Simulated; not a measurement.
## H$_{2}$: geometry relaxation

System: H$_{2}$.
Method: RKS PBE0-D4/def2-TZVP.

Figures and captions count atoms from 1; the log counts them from 0 in places.

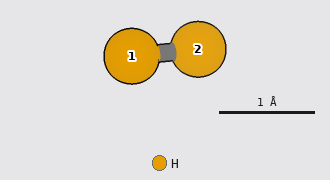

Figure 1. The structure as given in the input (ball-and-stick view, seen at a tilt; atoms are numbered from 1 in the order of the input). Bond lengths as drawn: H–H 0.75 Å.

**Input**
```yaml
crystal:
  periodic: [false, false, false]
  atoms:
    - {symbol: H, position_ang: [-2.105211, -0.403451, 0.826363]}
    - {symbol: H, position_ang: [-2.210945, -0.654631, 0.128094]}
basis:
  gaussian: {orbitals: def2-TZVP}
hamiltonian: {xc: pbe0, dispersion: d4}
relax: {f_tol: 0.005, max_steps: 200}
```

Command:
```bash
dft run in.yaml --threads 8 --pin off --events-out ev --progress --plain --max-ram 19148MiB
```

**Log**
```
Functional definition: PBE0
  name "PBE0"
  cite "Adamo & Barone, J. Chem. Phys. 110, 6158 (1999) doi:10.1063/1.478522"
  cite "Perdew, Burke & Ernzerhof, Phys. Rev. Lett. 77, 3865 (1996) doi:10.1103/PhysRevLett.77.3865"
  parent pbe
  parameter a = 0.25
  parameter kappa = 0.804
  parameter beta = 0.06672455060314922
  exchange = (1 - a)*pbe_x(kappa = kappa, mu = beta*pi^2/3) + a*exact_x
  correlation = pbe_c(beta = beta)
88 factors; their error is unknown
mean field evaluation 1: about -31.7051 eV, gradient 5.0e0 eV
mean field evaluation 2: about -31.7886 eV, gradient 7.3e-1 eV
mean field evaluation 4: about -31.7884 eV, gradient 5.9e-2 eV
mean field evaluation 8: about -31.7884 eV, gradient 1.7e-5 eV
mean field -31.78843815 eV, -1.1682035549 hartree, gradient 1.7e-5 eV, S^2 0.000000; 0 other end points of the search recorded, 0 dependent functions left out
the calculation of the forces begins
reference -31.78845403 eV, -1.1682041387 hartree; 1, 1 occupied and 11, 11 virtual orbitals, 88 factors
relax step   1: F+E_penalty+E_count = -31.79004591 eV  Δ(F+E_penalty+E_count) = +0.000e0 eV  max|allowed force component| = 1.148e-1 eV/Å  Δτ_max = 0.0000 Å  (15 SCF iters, accepted)
these checks for a lower state are left out or cut short: starts, cluster_reference, orbital_swaps, neighbouring_geometries, increment
88 factors; their error is unknown
mean field evaluation 16: about -31.7887 eV, gradient 8.2e-6 eV
mean field -31.78865266 eV, -1.1682114380 hartree, gradient 8.2e-6 eV, S^2 0.000000; 0 other end points of the search recorded, 0 dependent functions left out
the calculation of the forces begins
reference -31.78866852 eV, -1.1682120210 hartree; 1, 1 occupied and 11, 11 virtual orbitals, 88 factors
relax step   2: F+E_penalty+E_count = -31.79025922 eV  Δ(F+E_penalty+E_count) = -2.133e-4 eV  max|allowed force component| = 2.236e-3 eV/Å  Δτ_max = 0.0017 Å  (18 SCF iters, accepted)
88 factors; their error is unknown
mean field -31.78865266 eV, -1.1682114380 hartree, gradient 8.1e-6 eV, S^2 0.000000; 1 other end points of the search recorded, 0 dependent functions left out
the calculation of the forces begins
reference -31.78866852 eV, -1.1682120210 hartree; 1, 1 occupied and 11, 11 virtual orbitals, 88 factors
Total energy: -31.79027508 eV, -1.1682710610 hartree
Atom 0 at    -2.105450    -0.404018     0.824787 Å, force    -0.000339    -0.000804    -0.002236 eV/Å
Atom 1 at    -2.210706    -0.654064     0.129670 Å, force     0.000339     0.000804     0.002236 eV/Å
Dipole moment:     0.000000    -0.000000    -0.000000 e Å
```

**Trajectory as extended XYZ (Å, eV, eV/Å), 2 frames, from step=1 to step=2**
```
2
Properties=species:S:1:pos:R:3:forces:R:3 step=1 energy=-31.79005
H    -2.1052   -0.4035    0.8264   -0.0174  -0.0413  -0.1148
H    -2.2109   -0.6546    0.1281    0.0174   0.0413   0.1148
2
Properties=species:S:1:pos:R:3:forces:R:3 step=2 energy=-31.79026
H    -2.1054   -0.4040    0.8248   -0.0003  -0.0008  -0.0022
H    -2.2107   -0.6541    0.1297    0.0003   0.0008   0.0022
```

**Key numbers**

| quantity | value |
| --- | --- |
| outcome | converged |
| total energy | −31.7903 eV |
| mean-field energy | −31.7887 eV |
| dispersion energy | −0.0016 eV |
| SCF solution under orbital rotations | stable |
| largest force (length of the vector) at the end | 0.002 eV/Å |
| dipole moment | 0.00 D |
| hardware | 8 threads of Intel Xeon, 31 GiB of memory available, shared host |
| peak memory | 0.51 GiB |

Time and hardware: the PBE0-D4/def2-TZVP relaxation behind this (2 atoms in its input) took 0.1 s of wall time on 8 threads of Intel Xeon Platinum 8488C. The machine was shared, so the time is rough. The program was a development build.
